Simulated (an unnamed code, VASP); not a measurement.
**SnSe: VASP beside the unnamed code**

Wanted: the spread between two codes on one cell, functional and k mesh. The cell comes out of the VASP series on this material, whose earlier steps may have relaxed, scaled or displaced it; both programs get it as it stands.

Calculated with the unnamed code; plane waves, with VASP 6.6.1 beside it; relaxation of cell and atoms at LDA.

### Step 1. The structure

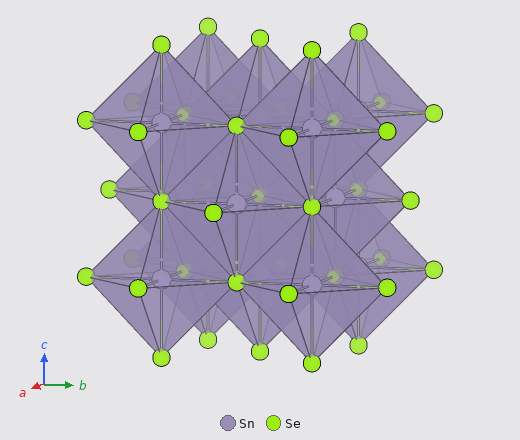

Start, viewed slightly off an axis; tin purple, selenium green. This picture shows the conventional cell, with its axes. Some periodic images of atoms are drawn too.

### Step 2. The unnamed code: relaxation of cell and atoms, LDA

The unnamed code runs on its default PAW (the set named soft_2) files.

The relaxed volume is the usual yardstick between codes: its relative difference is about their pressure difference at one cell divided by the bulk modulus.

Input file input.yaml:

```yaml
crystal:
  lattice:
    - [0.0, 2.9420910559, 2.9420910559]
    - [2.9420910559, 0.0, 2.9420910559]
    - [2.9420910559, 2.9420910559, 0.0]
  atoms:
    - { symbol: Sn, position: [0.0, 0.0, 0.0] }
    - { symbol: Se, position: [0.5, 0.5, 0.5] }
hamiltonian:
  xc: lda
  pseudopotentials: { kind: paw }
kpoints:
  mp_grid: { grid: [6, 6, 6] }
scf:
  occupations: { method: gaussian, width: 0.03 }
relax:
  f_tol: 0.01
  max_steps: 60
  cell: { stress_tol: 0.05 }
output:
  forces: true
  stress: true
  write_density: true
  write_potential: true
  elf: true
  volumetric_format: npy
```

Run with:

```console
> dft run input.yaml --threads 4 --pin off --max-ram 9216MiB --backend cpu --events-out ev --progress --plain --runs-dir out
```

Numbers of over 12 decimals in the logs are rounded to 6 here.

Log:

```text
Engine: dft, aarch64-unknown-linux-gnu
Pseudopotentials: kind: paw
Pseudopotential: Sn, paw, valence charge 14, recommended cutoff 420 eV (normal), Sn.paw
Pseudopotential: Se, paw, valence charge 16, recommended cutoff 420 eV (normal), Se.paw
Functional definition: SPW92
  exchange = slater_x
  correlation = pw_c
Crystal: 2 atoms, lattice volume = 50.933 Å³
Basis set: ecut = 420 eV, 965 PW (Γ)
Bands: 19, of which v1, the nominal top of the filled ones, is band 15 counted from 1 (14 counted from 0)
Symmetry: 48 space group operations
Space group: Fm-3m (ITA 225), of the structure as read, at distance tolerance 3.7e-5 Å
k-points: 16 of 216
Non-local potential: Sn, projectors of the file, l = 0: 2, l = 1: 2, l = 2: 2, l = 3: 2
Non-local potential: Se, projectors of the file, l = 0: 2, l = 1: 2, l = 2: 3, l = 3: 1
PAW form: soft (Blöchl's): semilocal exchange-correlation on the pseudo side does not see the compensation charge
PAW frozen core: Sn, regenerated for the run's functional, and the local potential with it (the file was generated under x = pbe(κ = 0.804, μ = 0.219515), c = pbe(β = 0.066725))
PAW frozen core: Se, regenerated for the run's functional, and the local potential with it (the file was generated under x = pbe(κ = 0.804, μ = 0.219515), c = pbe(β = 0.066725))
PAW one-centre angular grid: Sn, 590 points (default); XC on 64 Gauss nodes
PAW one-centre angular grid: Se, 590 points (default); XC on 64 Gauss nodes
Initial density: superposition of atomic densities (neutral atoms: chi_scale 0, normalization atom), corrected by the library's trained network
Initial wavefunctions: pseudopotential atomic-orbital guess
Functional: x = slater, c = lda
SCF iter   1: F=—  HF=-11263.690387 eV  |F-HF|=—  |Δ(HF+E_count)|=         —  Δρ=5.34e-3  dr2=9.00e-3  ethr=1.77e-3  ⟨swp⟩=5.9  Hψ=1468  notcnv=0
preconditioner: auto → none  [insulator: Δε(μ)=0.928 eV  Ē_g=17.501 eV  σ=0.030 eV  W_gap=1.00  n_scr=14 (ndim 8)  ℏωp=23.3 eV  f_vac=0.008  D(μ)=0.00/eV (n_scr^D=0)  ε∞_Penn≈2.8]
SCF iter   2: F=—  HF=-11263.685416 eV  |F-HF|=—  |Δ(HF+E_count)|=   4.97e-3  Δρ=2.10e-3  dr2=1.85e-3  ethr=3.00e-5  ⟨swp⟩=2.0  Hψ=656  notcnv=0
SCF iter   3: F=—  HF=-11263.684818 eV  |F-HF|=—  |Δ(HF+E_count)|=   5.98e-4  Δρ=4.08e-4  dr2=9.75e-5  ethr=6.18e-6  ⟨swp⟩=1.9  Hψ=418  notcnv=0
SCF iter   4: F=—  HF=-11263.684790 eV  |F-HF|=—  |Δ(HF+E_count)|=   2.79e-5  Δρ=4.85e-5  dr2=1.29e-6  ethr=3.25e-7  ⟨swp⟩=2.1  Hψ=538  notcnv=0
iter 5 did not close the SCF: its close was put off for the readings that it lacked (scf_convergence_deferred on its scf_iter line)
SCF iter   5: F=-11263.684788 eV  HF=-11263.684788 eV  |F-HF|=5.58e-8  |Δ(HF+E_count)|=   2.16e-6  Δρ=2.14e-5  dr2=6.54e-8  ethr=4.31e-9  ⟨swp⟩=2.0  Hψ=544  notcnv=0
SCF iter   6: F=-11263.684788 eV  HF=-11263.684788 eV  |F-HF|=3.72e-9  |Δ(HF+E_count)|=   7.32e-8  Δρ=4.19e-6  dr2=4.20e-9  ethr=2.18e-10  ⟨swp⟩=5.5  Hψ=1762  notcnv=0
SCF 1 converged in 6 iterations: F = -11263.684788 eV  dr2 = 4.20e-9
  greatest PAW one-centre occupation: 1.000 electrons in one spin orbital (limit 2), on the Se atom at site 1 (counted from 0), in its partial waves of l = 2
relax step   1: F+E_penalty+E_count = -11263.68478818 eV  Δ(F+E_penalty+E_count) = +0.000e0 eV  max|allowed force component| = 8.809e-30 eV/Å  Δτ_max = 0.0000 Å  P = -0.106 GPa  Ω = 50.933 Å³  (6 SCF iters, dr2 threshold 1.00e-7 eV, accepted)
[...]
relax step   2: F+E_penalty+E_count = -11263.68483292 eV  Δ(F+E_penalty+E_count) = -4.474e-5 eV  max|allowed force component| = 6.015e-30 eV/Å  Δτ_max = 0.0000 Å  P = +0.070 GPa  Ω = 50.786 Å³  energy of the carried Pulay correction = +2.822e-5 eV  (6 SCF iters, accepted)
[...]
relax step   3: F+E_penalty+E_count = -11263.68483440 eV  Δ(F+E_penalty+E_count) = -1.480e-6 eV  max|allowed force component| = 1.643e-30 eV/Å  Δτ_max = 0.0000 Å  P = -0.000 GPa  Ω = 50.845 Å³  energy of the carried Pulay correction = +1.698e-5 eV  (6 SCF iters, accepted)
[...]
relax step   4: F+E_penalty+E_count = -11263.68482642 eV  Δ(F+E_penalty+E_count) = +7.977e-6 eV  max|allowed force component| = 5.423e-31 eV/Å  Δτ_max = 0.0000 Å  P = -0.000 GPa  Ω = 50.845 Å³  stress off target by 2.82e-4 GPa  SCF on the basis re-selected at this cell (its energy is not comparable with the rows above)  (7 SCF iters)
basis re-selected at this cell: Δ(F+E_penalty+E_count) = +7.977e-6 eV, ΔP = -0.000 GPa vs the last step (what re-selecting the basis moved, of the pressure what is left beyond the Pulay correction that the steps carried, after the strain that the cell walked since its last selection, with what the two solves' SCF thresholds leave and, on support functions, any second-order correction that the steps lacked; it is no m [...]
SCF converged after 7 iterations
Free energy (F): -11263.684826 eV
Harris-Foulkes:  -11263.684826 eV  (|F-HF|=1.82e-12)
Internal energy: -11263.684826 eV  (E = F + TS)
E sigma→0 (E₀):  -11263.684826 eV
Fermi energy:    10.102633 eV
--- Per-component energies (eV) ---
  E_band       = -460.096956
  E_kinetic    = 306.409845
  E_local      = -3221.482202  (includes V_loc(G=0)·N_el)
  E_nonlocal   = -617.424780
  E_hartree    = 1703.709406
  E_xc         = -484.108986
  E_vxc        = -198.689300  (∫ρ·V_xc dr)
  E_paw        = -5818.546154  (= ΣΔE_a)
  E_vpaw       = -136.328737  (= ΣTr[D̂ρ^β])
  E_aug_tail   = -0.000593  (compensation charges beyond the density's cutoff)
  E_ewald      = -3134.883624
  E_core_change = 2.642261  (= ΣΔE_core)
  E_smearing   = -0.000000  (= −TS)
  E_closure    = -0.000000  (closes the sum)
  Σ components = -11263.684826   (vs F -11263.684826, Δ=0.00e0)
--- Forces (eV/Å), atoms counted from 1 ---
  atom   1  Sn    -0.00000000     0.00000000    -0.00000000
  atom   2  Se    -0.00000000    -0.00000000    -0.00000000
  max |Σ_I F_I| component: 9.37e-31 eV/Å
--- Stress (GPa, compression-positive) ---
       -0.000282      -0.000000      -0.000000
       -0.000000      -0.000282      -0.000000
       -0.000000      -0.000000      -0.000282
  P = ⅓ Tr σ = -0.0003 GPa (-0.003 kbar)
--- Band table (eV; the first three rows and the last of 16) ---
  k-point 0: bands = [... 11 lower, 4.7914, 7.4172, 7.4172, 7.4172, 14.2753, 14.2753, 14.2753, 15.5996]
  k-point 1: bands = [... 11 lower, 3.6689, 7.4569, 7.4569, 8.2743, 12.8586, 13.0404, 13.0404, 15.6093]
  k-point 2: bands = [... 11 lower, 2.0527, 7.5888, 7.5888, 9.2182, 11.2848, 11.5477, 11.5477, 16.5488]
  k-point 15: bands = [... 11 lower, 2.7637, 4.2141, 5.1766, 7.9298, 12.5171, 13.7047, 15.4070, 16.1687]
--- Relaxed structure (3 steps of the walk, 3 accepted, 1 SCFs on fresh bases) ---
  F+E_penalty+E_count = -11263.68482642 eV   max|allowed force component| = 5.423e-31 eV/Å   (the final SCF, on the basis selected at the relaxed cell)
  cell:  # Å, volume = 50.8446 Å³
    - [0, 2.940390, 2.940390]
    - [2.940390, 0, 2.940390]
    - [2.940390, 2.940390, 0]
  atoms:
    - { symbol: Sn, position: [0, 0, 0] }
    - { symbol: Se, position: [0.5, 0.5, 0.5] }
```

Run time: 1.5 s. Hardware: 4 threads of Arm Neoverse V1, shared host; peak memory 0.34 GiB.

### Step 3. VASP: relaxation of cell and atoms, LDA

The same cell, functional (in two slightly different forms), mesh and smearing now go to VASP, with its own data sets and cutoff.

Lines of VASP's logs that name or quote its potential files are left out.

Input file INCAR:

```
SYSTEM = SnSe
PREC = Accurate
ENCUT = 500
EDIFF = 1E-07
NELM = 100
ISMEAR = 0
SIGMA = 0.03
LREAL = .FALSE.
ALGO = Normal
GGA = CA
NBANDS = 16
LORBIT = 11
LWAVE = .FALSE.
LCHARG = .FALSE.
KPAR = 4
IBRION = 2
NSW = 50
ISIF = 3
EDIFFG = -0.002
```

Input file POSCAR:

```
SnSe
1.0
    0.0000000000      2.9420910559      2.9420910559
    2.9420910559      0.0000000000      2.9420910559
    2.9420910559      2.9420910559      0.0000000000
Sn Se
1 1
Direct
    0.0000000000      0.0000000000      0.0000000000
    0.5000000000      0.5000000000      0.5000000000
```

Input file KPOINTS:

```
Automatic mesh
0
Gamma
6 6 6
0 0 0
```

PAW data sets: Sn_d and Se (LDA family, release 64).

Run with:

```console
> mpirun -np 4 vasp_std
```

Log:

```text
[banner, memory and clock lines left out]
running    4 mpi-ranks, on    1 nodes
 distrk:  each k-point on    1 cores,    4 groups
 distr:  one band on    1 cores,    1 groups

 POSCAR found type information on POSCAR SnSe
 POSCAR found :  2 types and       2 ions
 LDA part: xc-table for (Slater(with rela. corr.)+CA(PZ))
 , standard interpolation
 POSCAR, INCAR and KPOINTS ok, starting setup
 FFT: planning ... GRIDC
 FFT: planning ... GRID_SOFT
 FFT: planning ... GRID
 WAVECAR not read
 entering main loop
       N       E                     dE             d eps       ncg     rms          rms(c)
DAV:   1     0.128538381485E+03    0.12854E+03   -0.97929E+03   520   0.154E+03
DAV:   2     0.157229750727E+01   -0.12697E+03   -0.12272E+03   584   0.366E+02
DAV:   3    -0.941337931393E+01   -0.10986E+02   -0.10958E+02   640   0.924E+01
DAV:   4    -0.968067473200E+01   -0.26730E+00   -0.26723E+00   640   0.163E+01
DAV:   5    -0.968937526273E+01   -0.87005E-02   -0.87005E-02   712   0.268E+00    0.362E+00
DAV:   6    -0.954392366633E+01    0.14545E+00   -0.35038E-01   768   0.386E+00    0.225E+00
DAV:   7    -0.953686151547E+01    0.70622E-02   -0.56690E-02   624   0.119E+00    0.965E-01
DAV:   8    -0.953556839847E+01    0.12931E-02   -0.53362E-03   648   0.662E-01    0.657E-02
DAV:   9    -0.953547194260E+01    0.96456E-04   -0.77465E-04   760   0.234E-01    0.405E-02
DAV:  10    -0.953547101832E+01    0.92428E-06   -0.63801E-05   640   0.508E-02    0.822E-03
DAV:  11    -0.953547164177E+01   -0.62346E-06   -0.47791E-06   656   0.178E-02    0.329E-03
DAV:  12    -0.953547161909E+01    0.22687E-07   -0.46133E-07   664   0.934E-03
   1 F= -.95354716E+01 E0= -.95354716E+01  d E =-.953547E+01
 curvature:   0.00 expect dE= 0.000E+00 dE for cont linesearch  0.000E+00
 trial: gam= 0.00000 g(F)=  0.586E-61 g(S)=  0.121E-06 ort = 0.000E+00 (trialstep = 0.100E+01)
 search vector abs. value=  0.122E-06
 reached required accuracy - stopping structural energy minimisation
```

Parts of OUTCAR (step 3):

```text
ion  position               nearest neighbor table
   1  0.000  0.000  0.000-   2 2.94   2 2.94   2 2.94   2 2.94   2 2.94   2 2.94
   2  0.500  0.500  0.500-   1 2.94   1 2.94   1 2.94   1 2.94   1 2.94   1 2.94

  LATTYP: Found a face centered cubic cell.
 ALAT       =     5.8841821118

 Subroutine GETGRP returns: Found 48 space group operations
 (whereof 48 operations were pure point group operations)

The static configuration has the point symmetry O_h .

 Found     16 irreducible k-points:

   k-points           NKPTS =     16   k-points in BZ     NKDIM =     16   number of bands    NBANDS=     16

   dimension x,y,z NGX =    30 NGY =   30 NGZ =   30
   dimension x,y,z NGXF=    60 NGYF=   60 NGZF=   60

   ENCUT  =  500.0 eV  36.75 Ry    6.06 a.u.   7.59  7.59  7.59*2*pi/ulx,y,z

   NELECT =      20.0000    total number of electrons

 k-points in reciprocal lattice and weights: Automatic mesh
   0.00000000  0.00000000  0.00000000       0.005
   0.16666667  0.00000000  0.00000000       0.037
   0.33333333  0.00000000  0.00000000       0.037
   0.50000000  0.00000000  0.00000000       0.019
   0.16666667  0.16666667  0.00000000       0.028
   0.33333333  0.16666667  0.00000000       0.111
   0.50000000  0.16666667  0.00000000       0.111
  -0.33333333  0.16666667  0.00000000       0.111
  -0.16666667  0.16666667  0.00000000       0.056
[...]
-0.33333333  0.33333333  0.16666667       0.111
  -0.33333333  0.50000000  0.16666667       0.056

 average (electrostatic) potential at core
       1-100.6528       2 -58.4638

 E-fermi :   6.2655

 k-point     1 :       0.0000    0.0000    0.0000
  band No.  band energies     occupation
    ...
      6      -8.1479      2.00000
      7       1.2584      2.00000
      8       3.8407      2.00000
      9       3.8407      2.00000
     10       3.8407      2.00000
     11      10.6933      0.00000
     12      10.6933      0.00000
     13      10.6933      0.00000
     14      12.0028      0.00000
     15      12.0028      0.00000
    ...

 k-point     2 :       0.1667    0.0000    0.0000
  band No.  band energies     occupation
    ...
      6      -7.9307      2.00000
      7       0.1249      2.00000
      8       3.8803      2.00000
      9       3.8803      2.00000
     10       4.7078      2.00000
     11       9.2812      0.00000
     12       9.4570      0.00000
     13       9.4570      0.00000
     14      12.0182      0.00000
     15      12.6707      0.00000
    ...

 k-point     3 :       0.3333    0.0000    0.0000
  band No.  band energies     occupation
    ...
      6      -7.4004      2.00000
      7      -1.4979      2.00000
      8       4.0118      2.00000
      9       4.0118      2.00000
     10       5.6527      2.00000
     11       7.7167      0.00000
     12       7.9653      0.00000
     13       7.9653      0.00000
     14      12.9592      0.00000
     15      14.3803      0.00000
    ...

  Total       -0.0012953     -0.0012953     -0.0012953     -0.0000000     -0.0000000      0.0000000
  in kB       -0.0407449     -0.0407449     -0.0407449     -0.0000000     -0.0000000      0.0000000
  external PRESSURE =      -0.0407449 kB  Pullay stress =       0.0000000 kB

  energy-cutoff  :      500.00
  volume of cell :       50.93
      direct lattice vectors                 reciprocal lattice vectors
     0.000000000  2.942091056  2.942091056    -0.169947153  0.169947153  0.169947153
     2.942091056  0.000000000  2.942091056     0.169947153 -0.169947153  0.169947153
     2.942091056  2.942091056  0.000000000     0.169947153  0.169947153 -0.169947153

 POSITION                                       TOTAL-FORCE (eV/Angst)
 -----------------------------------------------------------------------------------
      0.00000      0.00000      0.00000         0.000000      0.000000     -0.000000
      2.94209      2.94209      2.94209         0.000000     -0.000000      0.000000
 -----------------------------------------------------------------------------------
    total drift:                               -0.000000      0.000000      0.000000

  FREE ENERGIE OF THE ION-ELECTRON SYSTEM (eV)
  ---------------------------------------------------
  free  energy   TOTEN  =        -9.5354716191 eV

  energy  without entropy=       -9.5354716191  energy(sigma->0) =       -9.53547162

 reached required accuracy - stopping structural energy minimisation

 total charge
# of ion       s       p       d       tot
------------------------------------------
    1        1.381   0.743   9.998  12.122
    2        1.490   2.292   0.033   3.815
--------------------------------------------------
tot          2.871   3.036  10.031  15.937

[... 3 further parts left out ...]
```

CONTCAR:

```
SnSe
   1.00000000000000
     0.0000000000000000    2.9420910559000002    2.9420910559000002
     2.9420910559000002    0.0000000000000000    2.9420910559000002
     2.9420910559000002    2.9420910559000002    0.0000000000000000
  Sn              Se
     1     1
Direct
     0.0000000000000000    0.0000000000000000    0.0000000000000000
     0.5000000000000000    0.5000000000000000    0.5000000000000000
```

### Step 4. Differences

Known differences besides the PAW data sets themselves: the two LDA forms differ slightly; both relaxations stop at a tolerance, which leaves soft axes loose, and VASP keeps its plane-wave basis; the data sets hold 30 valence electrons in the unnamed code (default PAW (the set named soft_2) files) and 20 in VASP; the cutoff is 420 eV in the unnamed code and 500 eV in VASP; the unnamed code makes its cores anew for this functional, VASP keeps those of its LDA data sets; the unnamed code adds a Pulay correction to the stress that steers its cell, VASP none. Total energies have different zeros and are not compared.

Both answers:

```csv
quantity,unnamed code,VASP,difference
volume (Å³),50.84,50.93,-0.17 %
"edge a after relaxation, in the typed setting (Å)",4.158,4.161,-0.06 %
```

The walks stopped with 0.00 GPa left in the unnamed code and 0.00 GPa in VASP; each walk ends within a tolerance, so the volume difference is uncertain by about these residues over the bulk modulus, most in soft cells.

### Step 5. Outcome

| Item | Value |
| --- | --- |
| difference in volume (relaxation of cell and atoms, LDA) | -0.17 % |

**Reading.** The difference in volume is -0.17 % (relaxation of cell and atoms, LDA), within the 1.2 % picked in this series as the mark of a large difference, as far as the stopping tolerances let one tell. How closely two codes agree says nothing of how well the functional describes the real material.

[Lines on the potential files, build, host, timing and source positions are cut from VASP's logs without a mark.]

[Logs are printed without paths, hosts, clocks, repeated set-up lines and the standing remarks that a program may print on its own settings, such as how far it seeks lower states.]

[Hosts, paths, dates, database ids (printed as entryN), source tags and the programs' standing remarks are cut or masked in the printed files.]
